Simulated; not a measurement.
**Geometry relaxation, with input and output: CH5OSi**

CH5OSi, multiplicity 2, computed with UKS PBE0-D4/def2-SVP.

The input holds or restrains some coordinates. Figures and captions count atoms from 1; the log counts them from 0 in places.

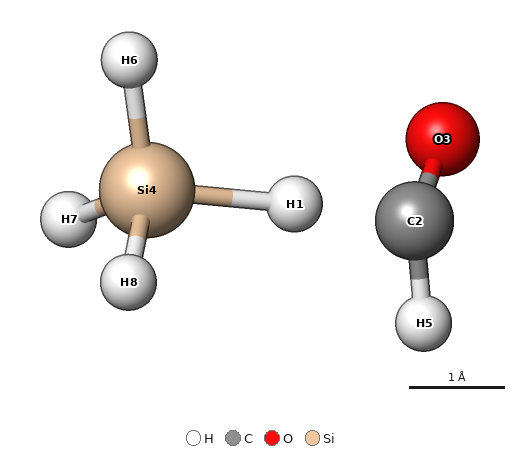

Fig. 1: The starting structure (ball-and-stick view, seen at a tilt; atoms are numbered from 1 in the order of the input).

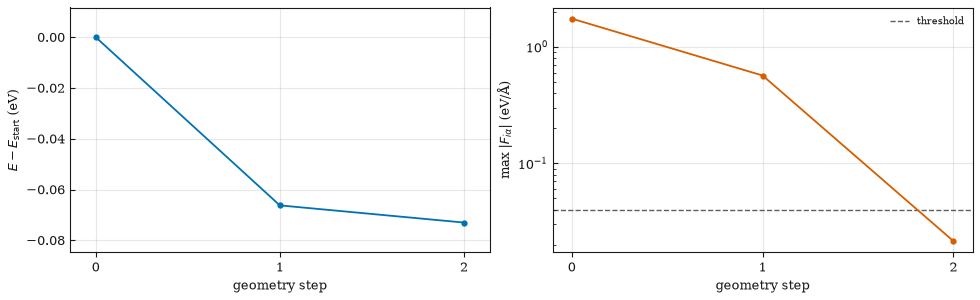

Fig. 2: Progress of the restrained relaxation, step by step (the first geometry is step 0 here and step 1 in the log).

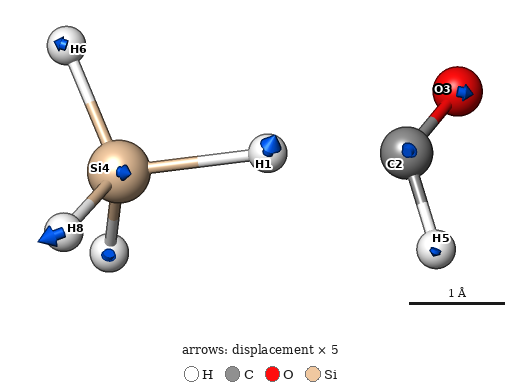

Fig. 3: The starting structure with the displacements as blue arrows, magnified 5 times (ball-and-stick view, seen at a tilt). The two geometries are laid on each other by the best rigid fit. The energy falls by 0.073 eV in 2 geometry steps. Largest force component left free by the constraints: 1.7 eV/Å at the start, 0.021 eV/Å at the end. The atom that moves furthest after the best rigid fit is H8 (0.061 Å). Largest moves by element: H 0.061 Å, O 0.036 Å, C 0.034 Å, Si 0.032 Å. Distances before and after: Si4–H6 1.456 → 1.494 Å, Si4–H8 1.459 → 1.495 Å, C2–H5 1.101 → 1.130 Å, C2–O3 1.199 → 1.183 Å. Among the angles that change: H1–Si4–H8 105.3° → 108.3°, H1–Si4–H7 108.2° → 110.8°, H6–Si4–H7 112.2° → 110.1°. (Atoms are counted from 1 in the order of the input.)

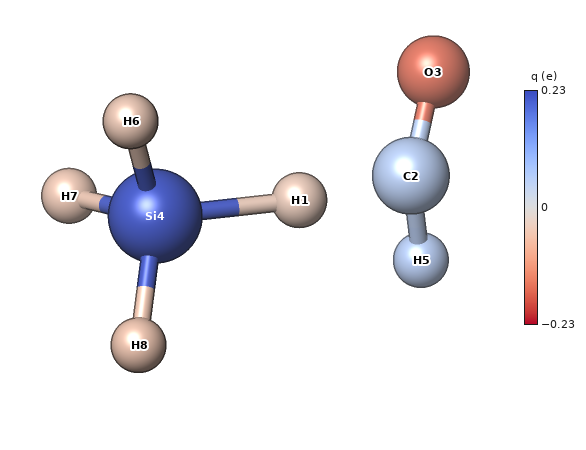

Fig. 4: Mulliken charges, as the colour of each atom (ball-and-stick view, seen at a tilt; atoms are numbered from 1 in the order of the input). By element: H −0.05 to +0.06, C +0.06, O −0.16 and Si +0.22 e.

These pictures come from the run below.

### Input
```yaml
crystal:
  periodic: [false, false, false]
  atoms:
    - {symbol: H, position_ang: [0.167100, -0.386500, -0.043800]}
    - {symbol: C, position_ang: [0.680400, -1.112000, -1.205100]}
    - {symbol: O, position_ang: [1.692100, -0.690500, -1.690800]}
    - {symbol: Si, position_ang: [-0.456600, 0.699600, 0.977600]}
    - {symbol: H, position_ang: [-0.198800, -1.431400, -1.786600]}
    - {symbol: H, position_ang: [0.598500, 1.059000, 1.914500]}
    - {symbol: H, position_ang: [-0.915700, 1.843900, 0.201000]}
    - {symbol: H, position_ang: [-1.567000, 0.017900, 1.633200]}
basis:
  gaussian: {orbitals: def2-SVP}
magnetization: {spin_polarized: true, initial_magnetization: 1}
hamiltonian: {xc: pbe0, dispersion: d4}
relax: {f_tol: 0.04, max_steps: 150, escape_saddle: false, constraints: [{distance: [0, 3]}, {distance: [0, 1]}]}
```

Run as:
```bash
dft run in.yaml --threads 4 --pin off --events-out ev --progress --plain --max-ram 9574MiB
```

### What the program printed
```
Functional definition: PBE0
  name "PBE0"
  cite "Adamo & Barone, J. Chem. Phys. 110, 6158 (1999) doi:10.1063/1.478522"
  cite "Perdew, Burke & Ernzerhof, Phys. Rev. Lett. 77, 3865 (1996) doi:10.1103/PhysRevLett.77.3865"
  parent pbe
  parameter a = 0.25
  parameter kappa = 0.804
  parameter beta = 0.06672455060314922
  exchange = (1 - a)*pbe_x(kappa = kappa, mu = beta*pi^2/3) + a*exact_x
  correlation = pbe_c(beta = beta)
752 factors; integrals over basis functions are off by at most 2.8e-4 eV
mean field evaluation 1: about -11025.8829 eV, gradient 2.3e1 eV
mean field evaluation 2: about -11019.2065 eV, gradient 4.7e1 eV
mean field evaluation 4: about -11028.0115 eV, gradient 1.8e0 eV
mean field evaluation 8: about -11028.0481 eV, gradient 1.2e-1 eV
mean field evaluation 16: about -11028.0483 eV, gradient 3.1e-4 eV
mean field -11028.04831153 eV, -405.2733003690 hartree, gradient 3.2e-5 eV, S^2 0.756016; 0 other end points of the search recorded, 0 dependent functions left out
the calculation of the forces begins
reference -11028.04833411 eV, -405.2733011989 hartree; 17, 16 occupied and 54, 55 virtual orbitals, 752 factors
relax step   1: F+E_penalty+E_count = -11028.13350151 eV  Δ(F+E_penalty+E_count) = +0.000e0 eV  max|allowed force component| = 1.739e0 eV/Å  Δτ_max = 0.0000 Å  (31 SCF iters, accepted)
  distance H 0 - Si 3 held at 1.616129 Å   reaction = +3.6721e-1 eV/Å
  distance H 0 - C 1 held at 1.462342 Å   reaction = -5.3573e-1 eV/Å
these checks for a lower state are left out or cut short: starts, cluster_reference, orbital_swaps, neighbouring_geometries, increment
752 factors; integrals over basis functions are off by at most 2.9e-4 eV
mean field -11028.11477081 eV, -405.2757427027 hartree, gradient 2.3e-5 eV, S^2 0.755847; 0 other end points of the search recorded, 0 dependent functions left out
the calculation of the forces begins
reference -11028.11479346 eV, -405.2757435350 hartree; 17, 16 occupied and 54, 55 virtual orbitals, 752 factors
relax step   2: F+E_penalty+E_count = -11028.19975529 eV  Δ(F+E_penalty+E_count) = -6.625e-2 eV  max|allowed force component| = 5.655e-1 eV/Å  Δτ_max = 0.0492 Å  (33 SCF iters, accepted)
  distance H 0 - Si 3 held at 1.616129 Å   reaction = -5.9696e-2 eV/Å
  distance H 0 - C 1 held at 1.462342 Å   reaction = -6.5664e-1 eV/Å
these checks for a lower state are left out or cut short: starts, cluster_reference, orbital_swaps, neighbouring_geometries, increment
752 factors; integrals over basis functions are off by at most 3.0e-4 eV
mean field evaluation 32: about -11028.1214 eV, gradient 1.6e-4 eV
mean field -11028.12144913 eV, -405.2759881263 hartree, gradient 1.9e-5 eV, S^2 0.755889; 0 other end points of the search recorded, 0 dependent functions left out
the calculation of the forces begins
reference -11028.12147181 eV, -405.2759889598 hartree; 17, 16 occupied and 54, 55 virtual orbitals, 752 factors
relax step   3: F+E_penalty+E_count = -11028.20652239 eV  Δ(F+E_penalty+E_count) = -6.767e-3 eV  max|allowed force component| = 2.150e-2 eV/Å  Δτ_max = 0.0237 Å  (37 SCF iters, accepted)
  distance H 0 - Si 3 held at 1.616129 Å   reaction = -1.7600e-1 eV/Å
  distance H 0 - C 1 held at 1.462342 Å   reaction = -6.3454e-1 eV/Å
752 factors; integrals over basis functions are off by at most 3.0e-4 eV
mean field -11028.12144913 eV, -405.2759881263 hartree, gradient 1.9e-5 eV, S^2 0.755889; 1 other end points of the search recorded, 0 dependent functions left out
the calculation of the forces begins
reference -11028.12147181 eV, -405.2759889598 hartree; 17, 16 occupied and 54, 55 virtual orbitals, 752 factors
Total energy: -11028.20654507 eV, -405.2791153443 hartree
Atom 0 at     0.198397    -0.428275    -0.025036 Å, force    -0.135995     0.167454     0.417639 eV/Å
Atom 1 at     0.706813    -1.098553    -1.221148 Å, force     0.215194    -0.295659    -0.520304 eV/Å
Atom 2 at     1.700528    -0.700583    -1.724212 Å, force     0.020158     0.017789     0.000267 eV/Å
Atom 3 at    -0.456728     0.672538     0.960304 Å, force    -0.073504     0.109156     0.111029 eV/Å
Atom 4 at    -0.213549    -1.423324    -1.790518 Å, force    -0.021498    -0.001085     0.001547 eV/Å
Atom 5 at     0.598050     1.075650     1.938710 Å, force    -0.016938    -0.003226    -0.014718 eV/Å
Atom 6 at    -0.925144     1.864285     0.189099 Å, force     0.007081    -0.014504     0.004485 eV/Å
Atom 7 at    -1.608367     0.038262     1.672802 Å, force     0.005503     0.020075     0.000055 eV/Å
Dipole moment:    -0.328628    -0.077363     0.070763 e Å
```

### Trajectory as extended XYZ (Å, eV, eV/Å), 3 frames, from step=1 to step=3
```
8
Properties=species:S:1:pos:R:3:forces:R:3 step=1 energy=-11028.13350
H     0.1671   -0.3865   -0.0438   -0.1468   0.1444   0.5116
C     0.6804   -1.1120   -1.2051    1.9270   0.4689  -0.5726
O     1.6921   -0.6905   -1.6908   -0.9953  -0.4733   0.4432
Si   -0.4566    0.6996    0.9776    0.1925  -0.5099  -0.5704
H    -0.1988   -1.4314   -1.7866   -0.6664  -0.2248  -0.3927
H     0.5985    1.0590    1.9145    0.4615   0.2061   0.4683
H    -0.9157    1.8439    0.2010   -0.2387   0.6061  -0.2742
H    -1.5670    0.0179    1.6332   -0.5337  -0.2175   0.3867
8
Properties=species:S:1:pos:R:3:forces:R:3 step=2 energy=-11028.19975
H     0.2021   -0.4148   -0.0313   -0.1980   0.1708   0.4303
C     0.7041   -1.1092   -1.2163    0.7909  -0.0291  -0.5837
O     1.7026   -0.7086   -1.7199   -0.3121  -0.1439   0.1732
Si   -0.4612    0.6790    0.9566    0.0045  -0.0496  -0.0231
H    -0.2082   -1.4198   -1.7866   -0.2450  -0.0867  -0.1074
H     0.5939    1.0652    1.9223    0.1419   0.0679   0.1421
H    -0.9352    1.8700    0.2097   -0.0493   0.1409  -0.1121
H    -1.5982    0.0382    1.6655   -0.1330  -0.0704   0.0807
8
Properties=species:S:1:pos:R:3:forces:R:3 step=3 energy=-11028.20652
H     0.1984   -0.4283   -0.0250   -0.1360   0.1675   0.4176
C     0.7068   -1.0986   -1.2211    0.2152  -0.2957  -0.5203
O     1.7005   -0.7006   -1.7242    0.0202   0.0178   0.0003
Si   -0.4567    0.6725    0.9603   -0.0735   0.1092   0.1110
H    -0.2135   -1.4233   -1.7905   -0.0215  -0.0011   0.0015
H     0.5980    1.0756    1.9387   -0.0169  -0.0032  -0.0147
H    -0.9251    1.8643    0.1891    0.0071  -0.0145   0.0045
H    -1.6084    0.0383    1.6728    0.0055   0.0201   0.0001
```

### Summary

| quantity | value |
| --- | --- |
| outcome | converged under the restraints of the input |
| total energy | −11028.2065 eV |
| mean-field energy | −11028.1215 eV |
| dispersion energy | −0.0851 eV |
| ⟨S²⟩ | 0.756 |
| SCF solution under orbital rotations | stable |
| largest force (length of the vector) at the end, held atoms and coordinates included | 0.636 eV/Å |
| dipole moment | 1.66 D |
| hardware | 4 threads of Arm Neoverse V2, 23 GiB of memory available, shared host |
| wall time | 3.4 s (CPU time 12 s) |
| peak memory | 0.16 GiB |
